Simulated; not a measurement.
Run report: Al6O7, geometry relaxation (part 1 of 3)

System: Al6O7 (slab, 13 atoms in the cell).
Method: DFT LDA, scalar-relativistic, plane waves, PAW, spin-polarised.

The structure derives from an entry of the Crystallography Open Database. The input holds or restrains some coordinates. Forces given for the steps count only the free coordinates.

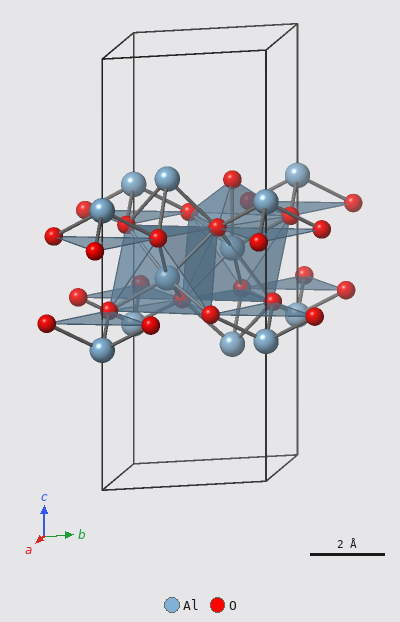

*The input geometry (polyhedral view of the cell of the calculation, with the vacuum cut short, seen slightly off an axis; polyhedra are completed across the faces of the cell). An atom can appear more than once, as a periodic image.*

Input:
```yaml
crystal:
  lattice:
    - [4.7291887846, 0.0, 0.0]
    - [-2.3645943923, 4.0955976268, 0.0]
    - [0.0, 0.0, 23.7791355199]
  atoms:
    - { symbol: Al, position: [0.3333333333, 0.6666666667, 0.3574562243] }
    - { symbol: Al, position: [0.0, 0.0, 0.3777221922] }
    - { symbol: O, position: [0.3333333333, 0.3608066534, 0.4127677674] }
    - { symbol: O, position: [0.6391933466, 0.9725266799, 0.4127677674] }
    - { symbol: O, position: [0.0274733201, 0.6666666667, 0.4127677674] }
    - { symbol: Al, position: [0.6666666667, 0.3333333333, 0.4478133426] }
    - { symbol: Al, position: [0.3333333333, 0.6666666667, 0.4687882014] }
    - { symbol: O, position: [0.6645214553, 0.6396109391, 0.5030030955] }
    - { symbol: O, position: [0.3603890609, 0.0249105162, 0.5030030955] }
    - { symbol: O, position: [0.9750894838, 0.3354785447, 0.5030030955] }
    - { symbol: Al, position: [0.0, 0.0, 0.5393094868] }
    - { symbol: Al, position: [0.6666666667, 0.3333333333, 0.5623206459] }
    - { symbol: O, position: [0.3333333333, 0.6666666667, 0.5480223969], spin: 2.0 }
basis:
  ecutwfc: 420
kpoints:
  mp_grid: { grid: [6, 6, 1] }
hamiltonian:
  xc: lda
scf:
  occupations: { method: gaussian, width: 0.05 }
output:
  forces: true
  eigenvalues: true
  populations: true
  write_density: true
  write_potential: true
  elf: true
  volumetric_format: npy
magnetization:
  spin_polarized: true
relax:
  adjacent_minimum: "off"
  f_tol: 0.03
  max_steps: 70
  constraints: [{ sites: [0, 1, 2, 3, 4, 5] }]
efield:
  axis: 3
  dipole_correction: true
```

Command:
```bash
dft run input.yaml --threads 2 --pin off --max-ram 5120MiB --backend cpu --events-out ev --progress --plain --runs-dir out
```

The program's output:
```
Engine: dft, x86_64-unknown-linux-gnu
Pseudopotentials: kind: paw
Pseudopotential: Al, paw, valence charge 3, recommended cutoff 420 eV (normal), Al.paw
Pseudopotential: O, paw, valence charge 6, recommended cutoff 420 eV (normal), O.paw
Functional definition: SPW92
  exchange = slater_x
  correlation = pw_c
Crystal: 13 atoms, lattice volume = 460.575 Å³
Basis set: ecut = 420 eV, 8989 PW (Γ)
Bands: 44, of which v1, the nominal top of the filled ones, is band 30 counted from 1 (29 counted from 0)
Symmetry: 3 space group operations
k-points: 8 of 36 (time reversal used)
Non-local potential: Al, projectors of the file, l = 0: 2, l = 1: 2, l = 2: 1
Non-local potential: O, projectors of the file, l = 0: 2, l = 1: 2, l = 2: 1
PAW form: soft (Blöchl's): semilocal exchange-correlation on the pseudo side does not see the compensation charge
PAW frozen core: Al, regenerated for the run's functional, and the local potential with it (the file was generated under x = pbe(κ = 0.804, μ = 0.2195149727645171), c = pbe(β = 0.06672455060314922))
PAW frozen core: O, regenerated for the run's functional, and the local potential with it (the file was generated under x = pbe(κ = 0.804, μ = 0.2195149727645171), c = pbe(β = 0.06672455060314922))
PAW one-centre angular grid: Al, 110 points (default); XC on 64 Gauss nodes
PAW one-centre angular grid: O, 110 points (default); XC on 64 Gauss nodes
Initial density: superposition of atomic densities (neutral atoms: chi_scale 0, normalization atom)
Starting moments: Σ|m| = 2 μB on 1 of 13 sites
Initial wavefunctions: pseudopotential atomic-orbital guess
Functional: x = slater, c = lda
SCF iter   1: F=—  HF=-6980.565665 eV  |F-HF|=—  |Δ(HF+E_count)|=         —  Δρ=6.18e-2 (↑4.06e-2 ↓6.18e-2)  dr2=5.64e1  dr2_m=2.55e0  M=0.111 μB ∫|m|=0.432 μB  β_m=0.30  ethr=3.10e-3  p=-0.000 e·Å  D=-3.67e-8 V/Å  ΔV_dip=0.00 eV  dr2_dipole=2.06e0  V_vac-E_F(+/−)=7.09/7.09 eV  ⟨swp⟩=10.4  Hψ=4311  notcnv=0  defer=36
efield: sawtooth ramp at fractional position 0.9099 (placed from the atoms, in the widest stretch of the axis that holds none; the zero of the levels goes with the place), width 0.1000; the density the first Hamiltonian is built on has a dipole p = -0.000 e·Å; the dipole correction subtracts the counter field D = -3.67e-8 V/Å, which shifts the + side's vacuum level by +0.00 eV against the − side's; the planar-averaged density in the ramp window peaks in size at 2.6e-6 e/Å³
preconditioner: auto → LDOS  [metal: Δε(μ)=0.037 eV  Ē_g=12.989 eV  σ=0.050 eV  W_gap=0.36  n_scr=68 (ndim 8)  ℏωp=11.9 eV  f_vac=0.623  D(μ)=1.48/eV (n_scr^D=4)]
spin=Collinear: LDOS preconditioning applied to the charge; magnetization (m = ρ↑ − ρ↓) channel mixes plain (no charge-response kernel on spin).
SCF iter   2: F=—  HF=-6971.268818 eV  |F-HF|=—  |Δ(HF+E_count)|=    9.30e0  Δρ=3.43e-2 (↑1.64e-2 ↓3.43e-2)  dr2=1.73e1  dr2_m=9.46e-1  M=0.425 μB ∫|m|=0.591 μB  β_m=0.30  ethr=3.10e-3  p=-0.063 e·Å  D=-2.46e-2 V/Å  ΔV_dip=0.58 eV  dr2_dipole=3.12e-1  V_vac-E_F(+/−)=6.60/6.01 eV  ⟨swp⟩=3.1  Hψ=1848  notcnv=0  defer=142  κ⁻¹=1.0e0(r=1)
preconditioner: auto → Resta (q_TF=auto, 1.943 Å⁻¹)  ε∞=2.0  [insulator: Δε(μ)=0.075 eV  Ē_g=12.005 eV  σ=0.050 eV  W_gap=0.61  n_scr=68 (ndim 8)  ℏωp=12.0 eV  f_vac=0.626  D(μ)=6.83/eV (n_scr^D=42)  ε∞_Penn≈2.0  vacuum switching on, ρ_ref=1.0e-2 e/Å³]
spin=Collinear: Resta preconditioning applied to the charge; magnetization (m = ρ↑ − ρ↓) channel mixes plain (no charge-response kernel on spin).
SCF iter   3: F=—  HF=-6969.200290 eV  |F-HF|=—  |Δ(HF+E_count)|=    2.07e0  Δρ=2.04e-2 (↑2.04e-2 ↓1.93e-2)  dr2=1.07e1  dr2_m=4.24e-2  M=1.080 μB ∫|m|=1.294 μB  β_m=0.30  ethr=3.10e-3  p=-0.046 e·Å  D=-1.81e-2 V/Å  ΔV_dip=0.43 eV  dr2_dipole=9.22e-1  V_vac-E_F(+/−)=4.97/4.54 eV  ⟨swp⟩=4.7  Hψ=1899  notcnv=0  defer=140  κ⁻¹=9.5e-2(r=2)
SCF iter   4: F=—  HF=-6968.492357 eV  |F-HF|=—  |Δ(HF+E_count)|=   7.08e-1  Δρ=1.15e-2 (↑7.11e-3 ↓1.15e-2)  dr2=3.90e0  dr2_m=1.60e-1  M=0.734 μB ∫|m|=0.855 μB  β_m=0.30  ethr=3.10e-3  p=0.052 e·Å  D=2.03e-2 V/Å  ΔV_dip=-0.48 eV  dr2_dipole=1.01e0  V_vac-E_F(+/−)=5.13/5.61 eV  ⟨swp⟩=2.9  Hψ=1329  notcnv=0  defer=140  κ⁻¹=3.2e-2(r=3)
SCF iter   5: F=—  HF=-6968.407450 eV  |F-HF|=—  |Δ(HF+E_count)|=   8.49e-2  Δρ=6.05e-3 (↑5.44e-3 ↓6.05e-3)  dr2=5.71e-1  dr2_m=2.58e-2  M=0.944 μB ∫|m|=1.079 μB  β_m=1.00  ethr=3.10e-3  p=-0.042 e·Å  D=-1.63e-2 V/Å  ΔV_dip=0.39 eV  dr2_dipole=1.14e-1  V_vac-E_F(+/−)=5.52/5.13 eV  ⟨swp⟩=1.8  Hψ=788  notcnv=0  defer=135  κ⁻¹=1.5e-3(r=4)
SCF iter   6: F=—  HF=-6968.310995 eV  |F-HF|=—  |Δ(HF+E_count)|=   9.65e-2  Δρ=1.98e-3 (↑1.98e-3 ↓1.94e-3)  dr2=9.13e-2  dr2_m=9.98e-4  M=0.935 μB ∫|m|=1.116 μB  β_m=0.30  ethr=9.52e-4  p=0.012 e·Å  D=4.80e-3 V/Å  ΔV_dip=-0.11 eV  dr2_dipole=1.58e-2  V_vac-E_F(+/−)=5.19/5.30 eV  ⟨swp⟩=2.7  Hψ=873  notcnv=0  defer=141  κ⁻¹=1.2e-4(r=5)
SCF iter   7: F=—  HF=-6968.309272 eV  |F-HF|=—  |Δ(HF+E_count)|=   1.72e-3  Δρ=2.08e-3 (↑7.81e-4 ↓2.08e-3)  dr2=2.27e-1  dr2_m=5.26e-3  M=0.852 μB ∫|m|=1.028 μB  β_m=1.20  ethr=1.52e-4  p=0.039 e·Å  D=1.53e-2 V/Å  ΔV_dip=-0.36 eV  dr2_dipole=7.51e-2  V_vac-E_F(+/−)=5.05/5.41 eV  ⟨swp⟩=2.8  Hψ=1097  notcnv=0  defer=146
Mixer restart at iter 7: flushing history
spin-set hold released at iteration 7 (site moments contracting): the magnetisation degrees of freedom join the quasi-Newton model from the next iteration; the mixer history was flushed
SCF iter   8: F=—  HF=-6968.379545 eV  |F-HF|=—  |Δ(HF+E_count)|=   7.03e-2  Δρ=3.57e-3 (↑1.37e-3 ↓3.57e-3)  dr2=6.68e-1  dr2_m=7.45e-3  M=0.965 μB ∫|m|=1.149 μB  β_m=1.20  ethr=1.52e-4  p=-0.056 e·Å  D=-2.19e-2 V/Å  ΔV_dip=0.52 eV  dr2_dipole=1.96e-1  V_vac-E_F(+/−)=5.36/4.84 eV  ⟨swp⟩=3.5  Hψ=1116  notcnv=0  defer=144  κ⁻¹=1.0e0(r=1)
density mixer auto → broyden: gapped, with many states about μ (density of states about μ 0.68 of a free-electron gas's, 68 screened modes)
SCF iter   9: F=—  HF=-6968.310557 eV  |F-HF|=—  |Δ(HF+E_count)|=   6.90e-2  Δρ=1.20e-3 (↑4.67e-4 ↓1.20e-3)  dr2=1.29e-1  dr2_m=1.34e-3  M=0.944 μB ∫|m|=1.136 μB  β_m=1.20  ethr=1.52e-4  p=0.001 e·Å  D=4.87e-4 V/Å  ΔV_dip=-0.01 eV  dr2_dipole=4.35e-2  V_vac-E_F(+/−)=5.26/5.27 eV  ⟨swp⟩=3.1  Hψ=1186  notcnv=0  defer=144  κ⁻¹=3.8e-3(r=2)
SCF iter  10: F=—  HF=-6968.302219 eV  |F-HF|=—  |Δ(HF+E_count)|=   8.34e-3  Δρ=2.82e-4 (↑2.78e-4 ↓2.82e-4)  dr2=8.74e-3  dr2_m=2.33e-5  M=0.911 μB ∫|m|=1.103 μB  β_m=1.20  ethr=1.52e-4  p=0.018 e·Å  D=7.26e-3 V/Å  ΔV_dip=-0.17 eV  dr2_dipole=2.64e-3  V_vac-E_F(+/−)=5.19/5.37 eV  ⟨swp⟩=1.4  Hψ=611  notcnv=0  defer=143  κ⁻¹=7.4e-5(r=3)
SCF iter  11: F=—  HF=-6968.305643 eV  |F-HF|=—  |Δ(HF+E_count)|=   3.42e-3  Δρ=1.42e-3 (↑3.14e-4 ↓1.42e-3)  dr2=9.49e-2  dr2_m=1.74e-3  M=0.855 μB ∫|m|=1.055 μB  β_m=1.20  ethr=1.46e-5  p=0.031 e·Å  D=1.20e-2 V/Å  ΔV_dip=-0.29 eV  dr2_dipole=2.83e-2  V_vac-E_F(+/−)=5.13/5.42 eV  ⟨swp⟩=2.4  Hψ=993  notcnv=0  defer=143  κ⁻¹=4.0e-5(r=4)
SCF iter  12: F=—  HF=-6968.302290 eV  |F-HF|=—  |Δ(HF+E_count)|=   3.35e-3  Δρ=2.02e-4 (↑1.21e-4 ↓2.02e-4)  dr2=1.08e-3  dr2_m=5.09e-5  M=0.911 μB ∫|m|=1.102 μB  β_m=1.20  ethr=1.46e-5  p=0.020 e·Å  D=7.75e-3 V/Å  ΔV_dip=-0.18 eV  dr2_dipole=3.03e-4  V_vac-E_F(+/−)=5.19/5.38 eV  ⟨swp⟩=1.2  Hψ=602  notcnv=0  defer=143  κ⁻¹=3.1e-5(r=5)
SCF iter  13: F=—  HF=-6968.302453 eV  |F-HF|=—  |Δ(HF+E_count)|=   1.63e-4  Δρ=1.35e-4 (↑5.26e-5 ↓1.35e-4)  dr2=4.98e-4  dr2_m=2.23e-5  M=0.908 μB ∫|m|=1.099 μB  β_m=1.20  ethr=1.80e-6  p=0.021 e·Å  D=8.38e-3 V/Å  ΔV_dip=-0.20 eV  dr2_dipole=1.26e-4  V_vac-E_F(+/−)=5.19/5.39 eV  ⟨swp⟩=1.6  Hψ=736  notcnv=0  defer=142  κ⁻¹=1.3e-5(r=6)
SCF iter  14: F=—  HF=-6968.302534 eV  |F-HF|=—  |Δ(HF+E_count)|=   8.09e-5  Δρ=7.41e-5 (↑3.29e-5 ↓7.41e-5)  dr2=1.29e-4  dr2_m=9.57e-6  M=0.915 μB ∫|m|=1.104 μB  β_m=1.20  ethr=8.30e-7  p=0.021 e·Å  D=8.25e-3 V/Å  ΔV_dip=-0.20 eV  dr2_dipole=3.15e-5  V_vac-E_F(+/−)=5.19/5.38 eV  ⟨swp⟩=1.9  Hψ=670  notcnv=0  defer=142  κ⁻¹=8.6e-7(r=7)
SCF iter  15: F=—  HF=-6968.302570 eV  |F-HF|=—  |Δ(HF+E_count)|=   3.65e-5  Δρ=1.18e-4 (↑1.91e-5 ↓1.18e-4)  dr2=5.16e-4  dr2_m=1.51e-5  M=0.916 μB ∫|m|=1.104 μB  β_m=1.20  ethr=2.15e-7  p=0.021 e·Å  D=8.36e-3 V/Å  ΔV_dip=-0.20 eV  dr2_dipole=1.48e-4  V_vac-E_F(+/−)=5.19/5.38 eV  ⟨swp⟩=1.9  Hψ=708  notcnv=0  defer=142  κ⁻¹=2.8e-7(r=8)
SCF iter  16: F=—  HF=-6968.302564 eV  |F-HF|=—  |Δ(HF+E_count)|=   6.02e-6  Δρ=5.29e-5 (↑1.21e-5 ↓5.29e-5)  dr2=1.25e-4  dr2_m=2.83e-6  M=0.919 μB ∫|m|=1.106 μB  β_m=1.20  ethr=2.15e-7  p=0.021 e·Å  D=8.23e-3 V/Å  ΔV_dip=-0.20 eV  dr2_dipole=3.71e-5  V_vac-E_F(+/−)=5.19/5.38 eV  ⟨swp⟩=1.0  Hψ=562  notcnv=0  defer=142  κ⁻¹=3.6e-7(r=8)
SCF iter  17: F=—  HF=-6968.302563 eV  |F-HF|=—  |Δ(HF+E_count)|=   9.33e-7  Δρ=2.44e-5 (↑7.38e-6 ↓2.44e-5)  dr2=2.62e-5  dr2_m=6.64e-7  M=0.920 μB ∫|m|=1.107 μB  β_m=1.20  ethr=2.08e-7  p=0.021 e·Å  D=8.16e-3 V/Å  ΔV_dip=-0.19 eV  dr2_dipole=7.83e-6  V_vac-E_F(+/−)=5.19/5.38 eV  ⟨swp⟩=1.0  Hψ=572  notcnv=0  defer=142  κ⁻¹=1.4e-7(r=8)
iter 18 did not close the SCF: its close was put off for the exchange–correlation potential of the local minority spin (scf_convergence_deferred on its scf_iter line)
SCF iter  18: F=-6968.302563 eV  HF=-6968.302563 eV  |F-HF|=1.07e-7  |Δ(HF+E_count)|=   6.83e-8  Δρ=2.95e-6 (↑2.95e-6 ↓2.80e-6)  dr2=3.55e-8  dr2_m=2.31e-8  M=0.920 μB ∫|m|=1.106 μB  β_m=1.20  ethr=3.75e-8  p=0.021 e·Å  D=8.10e-3 V/Å  ΔV_dip=-0.19 eV  dr2_dipole=9.52e-11  V_vac-E_F(+/−)=5.19/5.38 eV  ⟨swp⟩=31.6  Hψ=8502  notcnv=0  κ⁻¹=3.1e-8(r=8)
iter 19 did not close the SCF: its close was put off for an unfilled level that stood over its bar (scf_convergence_deferred on its scf_iter line)
SCF iter  19: F=-6968.302563 eV  HF=-6968.302563 eV  |F-HF|=2.81e-7  |Δ(HF+E_count)|=   3.84e-8  Δρ=3.09e-6 (↑1.57e-6 ↓3.09e-6)  dr2=2.85e-7  dr2_m=1.05e-8  M=0.920 μB ∫|m|=1.106 μB  β_m=1.20  ethr=5.92e-11  p=0.021 e·Å  D=8.10e-3 V/Å  ΔV_dip=-0.19 eV  dr2_dipole=8.15e-8  V_vac-E_F(+/−)=5.19/5.38 eV  ⟨swp⟩=10.1  Hψ=5070  notcnv=0  κ⁻¹=7.1e-8(r=8)
iter 20 did not close the SCF: its close was put off for an unfilled level that stood over its bar (scf_convergence_deferred on its scf_iter line)
SCF iter  20: F=-6968.302563 eV  HF=-6968.302563 eV  |F-HF|=2.92e-8  |Δ(HF+E_count)|=   7.65e-8  Δρ=9.44e-7 (↑4.50e-7 ↓9.44e-7)  dr2=3.66e-8  dr2_m=6.22e-10  M=0.919 μB ∫|m|=1.105 μB  β_m=1.20  ethr=5.92e-11  p=0.021 e·Å  D=8.11e-3 V/Å  ΔV_dip=-0.19 eV  dr2_dipole=7.56e-9  V_vac-E_F(+/−)=5.19/5.38 eV  ⟨swp⟩=8.9  Hψ=4893  notcnv=0  κ⁻¹=7.3e-7(r=8)
SCF iter  21: F=-6968.302563 eV  HF=-6968.302563 eV  |F-HF|=2.82e-9  |Δ(HF+E_count)|=   8.47e-9  Δρ=2.07e-7 (↑2.07e-7 ↓2.07e-7)  dr2=6.25e-10  dr2_m=1.49e-11  M=0.919 μB ∫|m|=1.105 μB  ethr=5.92e-11  p=0.021 e·Å  D=8.11e-3 V/Å  ΔV_dip=-0.19 eV  dr2_dipole=8.88e-11  V_vac-E_F(+/−)=5.19/5.38 eV  ⟨swp⟩=8.0  Hψ=4088  notcnv=0
SCF 1 converged in 21 iterations: F = -6968.302563 eV  dr2 = 6.25e-10
  greatest PAW one-centre occupation: 0.892 electrons in one spin orbital (limit 2), on the O atom at site 12 (counted from 0), in its partial waves of l = 0
relax step   1: F+E_penalty+E_count = -6968.30256342 eV  Δ(F+E_penalty+E_count) = +0.000e0 eV  max|allowed force component| = 7.503e0 eV/Å  Δτ_max = 0.0000 Å  (21 SCF iters, dr2 threshold 2.25e-5 eV, accepted)
Initial density: handed on by an earlier stage of this run
Starting moments: Σ|m| = 2 μB on 1 of 13 sites; this step starts from the density that it was given
Initial wavefunctions: those handed on with the density
iter 1 solved again at ethr=1.42e-3 eV; its pass at ethr=3.10e-3 eV (dr2=8.51e-1 eV) is discarded
```

Cost: the LDA relaxation behind this (13 atoms in its input) needed 15 min on 2 threads of Intel Xeon at 2.5 GHz (Skylake/Cascade Lake), with a peak memory of 0.76 GiB. The host was shared, and the program was a development build.
